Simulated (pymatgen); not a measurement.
# CdAs: powder lines of still and of vibrating atoms

CdAs (space group Pbca, No. 61), with a = 6.034 Å, b = 7.873 Å and c = 8.093 Å (computed by DFT). The lines were computed for X-rays of 0.7749 Å by kinematic theory, once with the atoms at rest and then with B factors that average 0.27 Å², 0.54 Å² and 1.08 Å². Each pattern is scaled to its strongest line; the right panel compares each line with its height for atoms at rest, relative to the line at the lowest angle.

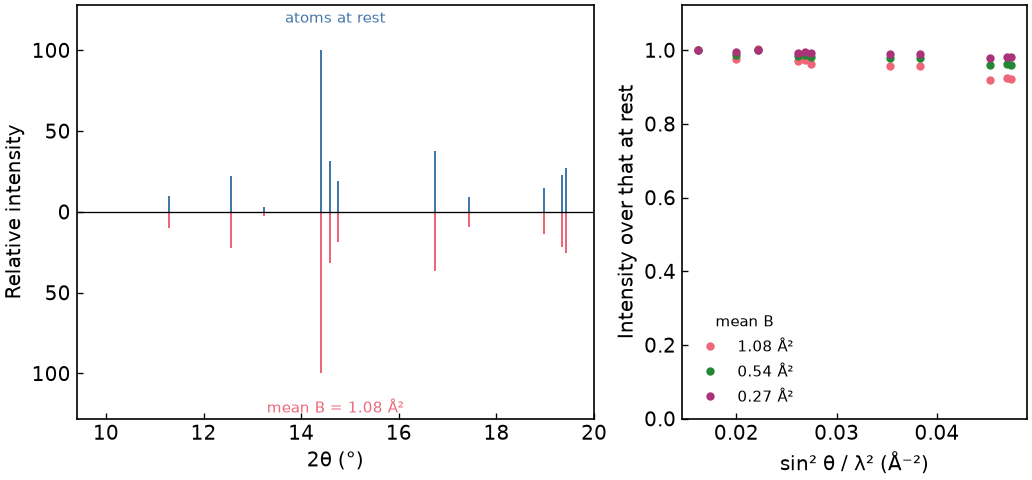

Thermal motion leaves every line where it is and weakens it by exp(−2B sin² θ/λ²), the more the higher the angle. (221) at 19.43°, the line at the highest angle that all runs share, keeps 92 % of its intensity when B averages 1.08 Å², measured against (020) at 11.30°. The formula with that mean B gives 93 %. The run says nothing on whether this crystal structure is the stable one.

Run times and hardware (pymatgen, X-ray powder pattern, CdAs): 4 runs, 1.6 s each, on 1 thread of Arm Neoverse V1, shared host.
